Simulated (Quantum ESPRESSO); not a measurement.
# Magnetic state of GdS from several starts, part 2 of 2

Does GdS prefer parallel or opposed moments, or none?

Quantum ESPRESSO 7.5; PBE with U = 4.8 eV on Gd f (atomic projectors); plane waves with SSSP 1.3 efficiency PBE potentials, no spin-orbit coupling.

So far: The structure; Start 1: ferro +.

## Step 3: Run 2 (antiferro q=(0,0,1/2) +−)

This order needs a doubled cell of 4 atoms. The wavevector q is in fractions of the reciprocal vectors of the crystal's primitive cell, as the cells of these inputs are built from it; moments change sign between cells as cos(2π q·R).

pw.in

```
&CONTROL
  calculation = 'scf'
  prefix = 'pwscf'
  outdir = './tmp'
  pseudo_dir = './pseudo'
  disk_io = 'nowf'
  tprnfor = .true.
  tstress = .true.
/
&SYSTEM
  ibrav = 0
  nat = 4
  ntyp = 3
  ecutwfc = 50
  ecutrho = 400
  nbnd = 33
  occupations = 'smearing'
  smearing = 'fd'
  degauss = 0.00367493
  nspin = 2
  starting_magnetization(1) = 0.3889
  starting_magnetization(2) = -0.3889
  starting_magnetization(3) = 0
/
&ELECTRONS
  conv_thr = 8d-09
  electron_maxstep = 150
  mixing_beta = 0.3
/
ATOMIC_SPECIES
Gd1   157.2500 Gd.paw.z_18.atompaw.wentzcovitch.v1.2.upf
Gd2   157.2500 Gd.paw.z_18.atompaw.wentzcovitch.v1.2.upf
S      32.0600 s_pbe_v1.4.uspp.F.UPF
CELL_PARAMETERS bohr
   0.0000000000    5.2829153235    5.2829153235
   5.2829153235    0.0000000000    5.2829153235
  10.5658306469   10.5658306469    0.0000000000
ATOMIC_POSITIONS crystal
Gd1     0.0000000000    0.0000000000    0.0000000000
Gd2     0.0000000000    0.0000000000    0.5000000000
S       0.5000000000    0.5000000000    0.2500000000
S       0.5000000000    0.5000000000    0.7500000000
K_POINTS automatic
4 4 2 0 0 0
HUBBARD {atomic}
U Gd1-4f 4.8000
U Gd2-4f 4.8000
```

The run is started by

```console
$ OMP_NUM_THREADS=1 mpirun -n 2 pw.x -nk 2 -in pw.in > pw.out
```

Log:

```text
[banner, memory and clock lines left out]
Program PWSCF v.7.5 starts

     file Gd.paw.z_18.atompaw.wentzcovitch.v1.2.upf: wavefunction(s)  6S 0P 5D 0D 4F 0F renormalized
     file Gd.paw.z_18.atompaw.wentzcovitch.v1.2.upf: wavefunction(s)  6S 0P 5D 0D 4F 0F renormalized
     Message from routine setup:
     using ibrav=0 with symmetry is DISCOURAGED, use correct ibrav instead

     bravais-lattice index     =            0
     lattice parameter (alat)  =       7.4712  a.u.
     unit-cell volume          =     589.7676 (a.u.)^3
     number of atoms/cell      =            4
     number of atomic types    =            3
     number of electrons       =        48.00
     number of Kohn-Sham states=           33
     kinetic-energy cutoff     =      50.0000  Ry
     charge density cutoff     =     400.0000  Ry
     scf convergence threshold =      8.0E-09
     mixing beta               =       0.3000
     number of iterations used =            8  plain     mixing
     Exchange-correlation=  SLA  PW   PBX  PBC
                           (   1   4   3   4   0   0   0)
     Hubbard projectors: atomic
     Hubbard parameters of DFT+U (Dudarev formulation) in eV:
     U(Gd1-4f) =  4.8000
     U(Gd2-4f) =  4.8000

     Internal variables: lda_plus_u =T, lda_plus_u_kind = 0

     Internal variables: orbital_resolved =F, hub_pot_fix =F, apply_U = F

     celldm(1)=   7.471170  celldm(2)=   0.000000  celldm(3)=   0.000000
     celldm(4)=   0.000000  celldm(5)=   0.000000  celldm(6)=   0.000000

     crystal axes: (cart. coord. in units of alat)
               a(1) = (   0.000000   0.707107   0.707107 )
               a(2) = (   0.707107   0.000000   0.707107 )
               a(3) = (   1.414214   1.414214   0.000000 )

     reciprocal axes: (cart. coord. in units 2 pi/alat)
               b(1) = ( -0.707107  0.707107  0.707107 )
               b(2) = (  0.707107 -0.707107  0.707107 )
               b(3) = (  0.353553  0.353553 -0.353553 )

     PseudoPot. # 1 for Gd read from file:
     Gd.paw.z_18.atompaw.wentzcovitch.v1.2.upf
     Pseudo is Projector augmented-wave + core cor, Zval = 18.0

     PseudoPot. # 2 for Gd read from file:
     Gd.paw.z_18.atompaw.wentzcovitch.v1.2.upf
     Pseudo is Projector augmented-wave + core cor, Zval = 18.0

     PseudoPot. # 3 for S  read from file:
     s_pbe_v1.4.uspp.F.UPF
     Pseudo is Ultrasoft + core correction, Zval =  6.0

     atomic species   valence    mass     pseudopotential
     Gd1              18.00   157.25000     Gd( 1.00)
     Gd2              18.00   157.25000     Gd( 1.00)
     S                 6.00    32.06000     S ( 1.00)

     Starting magnetic structure
     atomic species   magnetization
     Gd1             0.389
     Gd2            -0.389
     S               0.000

     12 Sym. Ops., with inversion, found

   Cartesian axes

     site n.     atom                  positions (alat units)
         1        Gd1    tau(   1) = (   0.0000000   0.0000000   0.0000000  )
         2        Gd2    tau(   2) = (   0.7071068   0.7071068   0.0000000  )
         3        S      tau(   3) = (   0.7071068   0.7071068   0.7071068  )
         4        S      tau(   4) = (   1.4142136   1.4142136   0.7071068  )

     number of k points=     8  Fermi-Dirac smearing, width (Ry)=  0.0037
                       cart. coord. in units 2pi/alat
        k(    1) = (   0.0000000   0.0000000   0.0000000), wk =   0.0312500
        k(    2) = (  -0.1767767  -0.1767767   0.1767767), wk =   0.0312500
        k(    3) = (   0.1767767  -0.1767767   0.1767767), wk =   0.1875000
        k(    4) = (  -0.0000000  -0.3535534   0.3535534), wk =   0.1875000
        k(    5) = (  -0.3535534   0.3535534  -0.3535534), wk =   0.0937500
        k(    6) = (  -0.5303301   0.1767767  -0.1767767), wk =   0.0937500
        k(    7) = (  -0.5303301   0.5303301  -0.1767767), wk =   0.1875000
        k(    8) = (  -0.7071068   0.3535534   0.0000000), wk =   0.1875000

     Dense  grid:    79787 G-vectors     FFT dimensions: (  48,  48,  96)

     Smooth grid:    28291 G-vectors     FFT dimensions: (  36,  36,  72)

     Generating pointlists ...
     new r_m :   0.2917 (alat units)  2.1792 (a.u.) for type    1
     new r_m :   0.2917 (alat units)  2.1792 (a.u.) for type    2
     new r_m :   0.2917 (alat units)  2.1792 (a.u.) for type    3

     Initial potential from superposition of free atoms

     starting charge      47.9896, renormalised to      48.0000

     STARTING HUBBARD OCCUPATIONS:

     =================== HUBBARD OCCUPATIONS ===================
     ------------------------ ATOM    1 ------------------------
     Tr[ns(  1)] (up, down, total) =   7.00000  0.00000  7.00000
     Atomic magnetic moment for atom   1 =   7.00000
     [... lines left out ...]
     ------------------------ ATOM    2 ------------------------
     Tr[ns(  2)] (up, down, total) =   0.00000  7.00000  7.00000
     Atomic magnetic moment for atom   2 =  -7.00000
     [... lines left out ...]
     Number of occupied Hubbard levels =   14.0000

     Atomic wfc used for Hubbard projectors are NOT orthogonalized

     Starting wfcs are   72 randomized atomic wfcs
     Checking if some PAW data can be deallocated...

     Self-consistent Calculation

     iteration #  1     ecut=    50.00 Ry     beta= 0.30
     Davidson diagonalization with overlap
     ethr =  1.00E-02,  avg # of iterations =  2.0

     =================== HUBBARD OCCUPATIONS ===================
     ------------------------ ATOM    1 ------------------------
     Tr[ns(  1)] (up, down, total) =   7.00825  0.09230  7.10056
     Atomic magnetic moment for atom   1 =   6.91595
     [... lines left out ...]
     ------------------------ ATOM    2 ------------------------
     Tr[ns(  2)] (up, down, total) =   0.07617  7.00791  7.08408
     Atomic magnetic moment for atom   2 =  -6.93174
     [... lines left out ...]
     Number of occupied Hubbard levels =   14.1846

     total energy              =   -1416.47929948 Ry
     estimated scf accuracy    <       0.55888891 Ry

     total magnetization       =     0.01 Bohr mag/cell
     absolute magnetization    =    15.17 Bohr mag/cell

     iteration #  2     ecut=    50.00 Ry     beta= 0.30
     Davidson diagonalization with overlap
     ethr =  1.16E-03,  avg # of iterations =  2.2

     total energy              =   -1416.71743946 Ry
     estimated scf accuracy    <       0.24978005 Ry

     total magnetization       =    -0.01 Bohr mag/cell
     absolute magnetization    =    15.12 Bohr mag/cell

     [... further iterations left out ...]

     iteration # 14     ecut=    50.00 Ry     beta= 0.30
     Davidson diagonalization with overlap
     ethr =  1.14E-10,  avg # of iterations =  5.8

     total energy              =   -1416.76638673 Ry
     estimated scf accuracy    <       0.00000002 Ry

     total magnetization       =     0.00 Bohr mag/cell
     absolute magnetization    =    14.69 Bohr mag/cell

     iteration # 15     ecut=    50.00 Ry     beta= 0.30
     Davidson diagonalization with overlap
     ethr =  4.80E-11,  avg # of iterations =  3.9

     Magnetic moment per site  (integrated on atomic sphere of radius R)
     atom   1 (R=0.292)  charge= 15.1895  magn=  7.0718
     atom   2 (R=0.292)  charge= 15.1895  magn= -7.0718
     atom   3 (R=0.292)  charge=  5.2264  magn= -0.0000
     atom   4 (R=0.292)  charge=  5.2264  magn= -0.0000

     End of self-consistent calculation

     =================== HUBBARD OCCUPATIONS ===================
     ------------------------ ATOM    1 ------------------------
     Tr[ns(  1)] (up, down, total) =   7.00938  0.05979  7.06917
     Atomic magnetic moment for atom   1 =   6.94958
     [... lines left out ...]
     ------------------------ ATOM    2 ------------------------
     Tr[ns(  2)] (up, down, total) =   0.05979  7.00938  7.06917
     Atomic magnetic moment for atom   2 =  -6.94959
     [... lines left out ...]
     Number of occupied Hubbard levels =   14.1383

     [... lines left out ...]
     the Fermi energy is    13.7681 ev

!    total energy              =   -1416.76638674 Ry
     estimated scf accuracy    <          1.2E-09 Ry
     smearing contrib. (-TS)   =      -0.00079167 Ry
     internal energy E=F+TS    =   -1416.76559506 Ry

     The total energy is F=E-TS. E is the sum of the following terms:
     one-electron contribution =    -194.18590068 Ry
     hartree contribution      =     129.99033473 Ry
     xc contribution           =     -64.47452737 Ry
     ewald contribution        =    -356.98710548 Ry
     Hubbard energy            =       0.01756878 Ry
     one-center paw contrib.   =    -931.12596504 Ry

     total magnetization       =     0.00 Bohr mag/cell
     absolute magnetization    =    14.69 Bohr mag/cell

     convergence has been achieved in  15 iterations

     Forces acting on atoms (cartesian axes, Ry/au):

     atom    1 type  1   force =     0.00000000   -0.00000000    0.00000000
     atom    2 type  2   force =     0.00000000    0.00000000    0.00000000
     atom    3 type  3   force =    -0.00001110   -0.00001110    0.00001110
     atom    4 type  3   force =     0.00001110    0.00001110   -0.00001110

     Total force =     0.000027     Total SCF correction =     0.000082
     SCF correction compared to forces is large: reduce conv_thr to get better values

     Computing stress (Cartesian axis) and pressure

          total   stress  (Ry/bohr**3)                   (kbar)     P=       17.03
   0.00011580  -0.00002511   0.00002511           17.03       -3.69        3.69
  -0.00002511   0.00011580   0.00002511           -3.69       17.03        3.69
   0.00002511   0.00002511   0.00011580            3.69        3.69       17.03
```

Elapsed: 2.4 min, on 2 MPI ranks of Arm Neoverse V1, shared host; peak memory 0.97 GiB.

Spin moment in the atom's sphere by atom:

```csv
atom,spin moment in the atom's sphere (μB)
Gd1,7.07
Gd2,-7.07
S3,0.00
S4,0.00
```

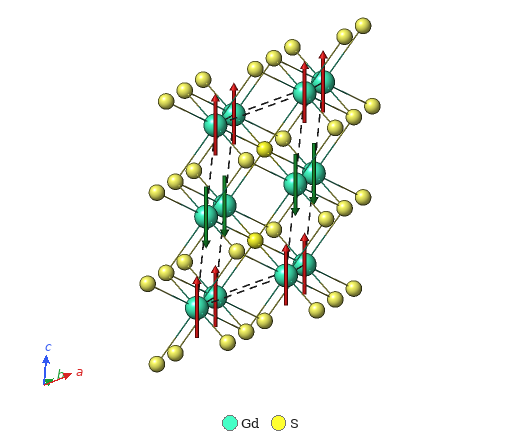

Spin moment in the atom's sphere as arrows, the longest 7.07 μB. Up and down stand for the sign. Arrows give size and sign along the axis of quantisation, drawn up and down the page. The two directions have two colours. Some periodic images of atoms are drawn too.

Read from the output:

```
smearing term TS       : 0.01077 eV
pressure               : 1.703 GPa
magnetization          : 0 μB
absolute magnetization : 14.69 μB
final state            : antiferromagnetic
```

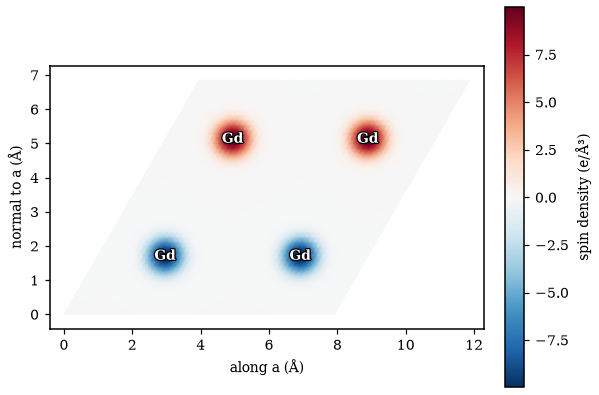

Spin density in the ac plane at fractional y = 0.000, with atoms of Gd within 0.2 Å of it. The map starts off the cell's origin, so that atoms lie inside it.

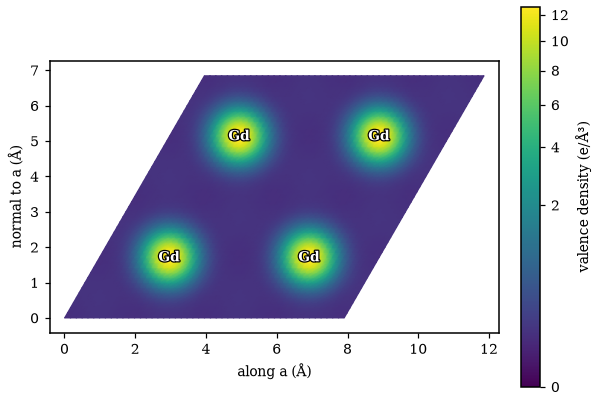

Valence density in the ac plane at fractional y = 0.000, with atoms of Gd within 0.2 Å of it. It is the smooth field of the valence electrons, not physical close to the nuclei. The map starts off the cell's origin, so that atoms lie inside it. The colour scale is stretched toward low values.

## Step 4: Start 3: antiferro q=(0,1/2,1/2) +−

This order needs a doubled cell of 4 atoms.

Changes to pw.in since step 3:

```diff
@@ -35,11 +35,11 @@
    0.0000000000    5.2829153235    5.2829153235
-   5.2829153235    0.0000000000    5.2829153235
-  10.5658306469   10.5658306469    0.0000000000
+  10.5658306469    0.0000000000   10.5658306469
+  10.5658306469    5.2829153235    5.2829153235
 ATOMIC_POSITIONS crystal
 Gd1     0.0000000000    0.0000000000    0.0000000000
-Gd2     0.0000000000    0.0000000000    0.5000000000
-S       0.5000000000    0.5000000000    0.2500000000
-S       0.5000000000    0.5000000000    0.7500000000
+Gd2     0.0000000000    0.5000000000    0.0000000000
+S       0.5000000000    0.0000000000    0.5000000000
+S       0.5000000000    0.5000000000    0.5000000000
 K_POINTS automatic
-4 4 2 0 0 0
+4 2 4 0 0 0
 HUBBARD {atomic}
```

Log:

```text
     [... lines left out ...]
Program PWSCF v.7.5 starts
     [... lines left out ...]
     number of atoms/cell      =            4
     [... lines left out ...]
     number of electrons       =        48.00
     number of Kohn-Sham states=           33
     kinetic-energy cutoff     =      50.0000  Ry
     charge density cutoff     =     400.0000  Ry
     scf convergence threshold =      8.0E-09
     [... lines left out ...]
     16 Sym. Ops., with inversion, found
     [... lines left out ...]
     number of k points=    10  Fermi-Dirac smearing, width (Ry)=  0.0037
     [... lines left out ...]
     iteration # 13     ecut=    50.00 Ry     beta= 0.30
     [... lines left out ...]
     Magnetic moment per site  (integrated on atomic sphere of radius R)
     atom   1 (R=0.292)  charge= 15.1850  magn=  7.0414
     atom   2 (R=0.292)  charge= 15.1850  magn= -7.0414
     atom   3 (R=0.292)  charge=  5.2281  magn=  0.0098
     atom   4 (R=0.292)  charge=  5.2281  magn= -0.0098
     [... lines left out ...]
     Tr[ns(  1)] (up, down, total) =   7.00955  0.05871  7.06826
     [... lines left out ...]
     Tr[ns(  2)] (up, down, total) =   0.05870  7.00955  7.06826
     [... lines left out ...]
     the Fermi energy is    13.6255 ev
!    total energy              =   -1416.76407816 Ry
     estimated scf accuracy    <          2.0E-09 Ry
     smearing contrib. (-TS)   =      -0.00115307 Ry
     [... lines left out ...]
     total magnetization       =     0.00 Bohr mag/cell
     absolute magnetization    =    14.49 Bohr mag/cell
     convergence has been achieved in  13 iterations
     [... lines left out ...]
     Total force =     0.000000     Total SCF correction =     0.000000
     [... lines left out ...]
          total   stress  (Ry/bohr**3)                   (kbar)     P=       18.72
     [... lines left out ...]
```

Wall time 2.7 min (2 MPI ranks); peak memory 1 GiB.

Spin moment in the atom's sphere by atom:

```csv
atom,spin moment in the atom's sphere (μB)
Gd1,7.04
Gd2,-7.04
S3,0.01
S4,-0.01
```

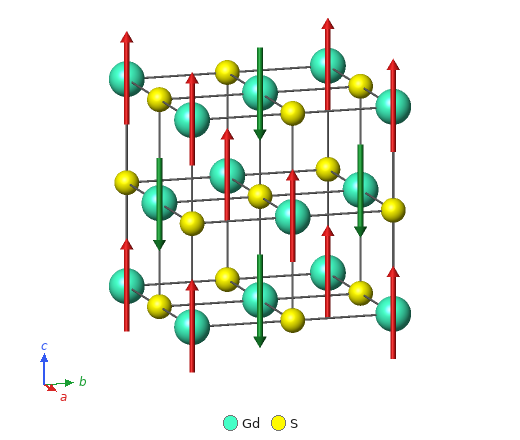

Spin moment in the atom's sphere as arrows, the longest 7.04 μB. Up and down stand for the sign. Arrows give size and sign along the axis of quantisation, drawn up and down the page. The two directions have two colours. Some periodic images of atoms are drawn too.

Read from the output:

* smearing term TS: 0.01569 eV
* pressure: 1.872 GPa
* magnetization: 0 μB
* absolute magnetization: 14.49 μB
* final state: antiferromagnetic

## Step 5: Run 4 (no spin polarisation)

pw.in

```
&CONTROL
  calculation = 'scf'
  prefix = 'pwscf'
  outdir = './tmp'
  pseudo_dir = './pseudo'
  disk_io = 'nowf'
  tprnfor = .true.
  tstress = .true.
/
&SYSTEM
  ibrav = 0
  nat = 2
  ntyp = 2
  ecutwfc = 50
  ecutrho = 400
  nbnd = 19
  occupations = 'smearing'
  smearing = 'fd'
  degauss = 0.00367493
/
&ELECTRONS
  conv_thr = 4d-09
  electron_maxstep = 150
  mixing_beta = 0.3
/
ATOMIC_SPECIES
Gd    157.2500 Gd.paw.z_18.atompaw.wentzcovitch.v1.2.upf
S      32.0600 s_pbe_v1.4.uspp.F.UPF
CELL_PARAMETERS bohr
   0.0000000000    5.2829153235    5.2829153235
   5.2829153235    0.0000000000    5.2829153235
   5.2829153235    5.2829153235    0.0000000000
ATOMIC_POSITIONS crystal
Gd      0.0000000000    0.0000000000    0.0000000000
S       0.5000000000    0.5000000000    0.5000000000
K_POINTS automatic
4 4 4 0 0 0
HUBBARD {atomic}
U Gd-4f 4.8000
```

Log:

```text
     [... lines left out ...]
Program PWSCF v.7.5 starts
     [... lines left out ...]
     number of atoms/cell      =            2
     [... lines left out ...]
     number of electrons       =        24.00
     number of Kohn-Sham states=           19
     kinetic-energy cutoff     =      50.0000  Ry
     charge density cutoff     =     400.0000  Ry
     scf convergence threshold =      4.0E-09
     [... lines left out ...]
     48 Sym. Ops., with inversion, found
     [... lines left out ...]
     number of k points=     8  Fermi-Dirac smearing, width (Ry)=  0.0037
     [... lines left out ...]
     iteration # 17     ecut=    50.00 Ry     beta= 0.30
     [... lines left out ...]
     Tr[ns(  1)] =   7.47462
     [... lines left out ...]
     the Fermi energy is    13.3815 ev
!    total energy              =    -707.62748330 Ry
     estimated scf accuracy    <          1.3E-09 Ry
     smearing contrib. (-TS)   =      -0.00589428 Ry
     [... lines left out ...]
     convergence has been achieved in  17 iterations
     [... lines left out ...]
     Total force =     0.000000     Total SCF correction =     0.000000
     [... lines left out ...]
          total   stress  (Ry/bohr**3)                   (kbar)     P=       15.26
     [... lines left out ...]
```

Run time: 33 s. Hardware: 2 MPI ranks; peak memory 0.49 GiB.

Numbers from this step:

* smearing term TS: 0.08020 eV
* pressure: 1.526 GPa
* final state: non-magnetic (no spin polarisation)

## Step 6: Energies of the orders

An order is kept where moments of 0.15 μB or more survive with the typed signs; meshes match where a doubled cell samples the same k points as the first cell.

Orders:

```csv
start,final state,typed order kept,energy over the lowest (meV a seeded atom),largest site moment (μB),net moment (μB a cell of the first run),mesh matched,CPU time (s)
ferro +,ferromagnetic,yes,23.38,7.014,7.124,yes,79.71
"antiferro q=(0,0,1/2) +-",antiferromagnetic,yes,0,7.072,0,yes,292.1
"antiferro q=(0,1/2,1/2) +-",antiferromagnetic,yes,15.7,7.041,0,yes,325.1
no spin polarisation,non-magnetic,-,10282,0,0,yes,65.84
```

## Step 7: Couplings from the energies

E = −Σ J e·e over ordered pairs of unit vectors, so each pair counts twice. As many shells are taken as there are differences of energy, so the couplings are solved for and no residual tests the model; further shells are folded in, and shells whose pairs keep their relative signs in all orders cancel and are not probed. Couplings from the energies:

```csv
pair,distance (Å),neighbours an atom,J (meV)
Gd-Gd,3.954,12,-0.4797
Gd-Gd,5.591,6,-1.469
```

## Step 8: Occupations of the corrected shells in the lowest state

Occupations of the Hubbard shells:

```csv
block,type,shell,spin,electrons,occupation numbers
1,Gd1,4f,up,7.009,1.001 1.001 1.001 1.001 1.001 1.002 1.002
1,Gd1,4f,down,0.0598,0.003 0.006 0.006 0.006 0.012 0.012 0.013
2,Gd2,4f,up,0.0598,0.003 0.006 0.006 0.006 0.012 0.012 0.013
2,Gd2,4f,down,7.009,1.001 1.001 1.001 1.001 1.001 1.002 1.002
```

## Step 9: What came out

```yaml
lowest_state_found: antiferromagnetic (from antiferro q=(0,0,1/2) +-)
largest_site_moment: 7.07 μB
next_state_with_moments: antiferromagnetic, 15.7 meV a seeded atom higher
state_without_moments_under_the_same_u: 10282 meV a seeded atom higher
j_of_the_weightiest_shell: -1.47 meV
```

In words: Under a U the spinless run pays the Hubbard penalty of a partly filled shell, so its energy overstates what forming the moments gains. The largest moment changes by 0.82 % between the kept orders, as for well localised moments. This is the lowest of 4 collinear or spinless starts, no proof of the ground state. The 4f shell is half filled, so the spin-only picture is fair.

[Logs and program files are shortened in this print: banners, set-up blocks, solver, clock and traceback lines can be left out without a mark of their own.]

[Logs are printed without paths, hosts, clocks, repeated set-up lines and the standing remarks that a program may print on its own settings, such as how far it seeks lower states.]

[Hosts, paths, dates, database ids (printed as entryN), source tags and the programs' standing remarks are cut or masked in the printed files.]

[Where a cell is said to come from a database of computed structures, the database is the Materials Project.]
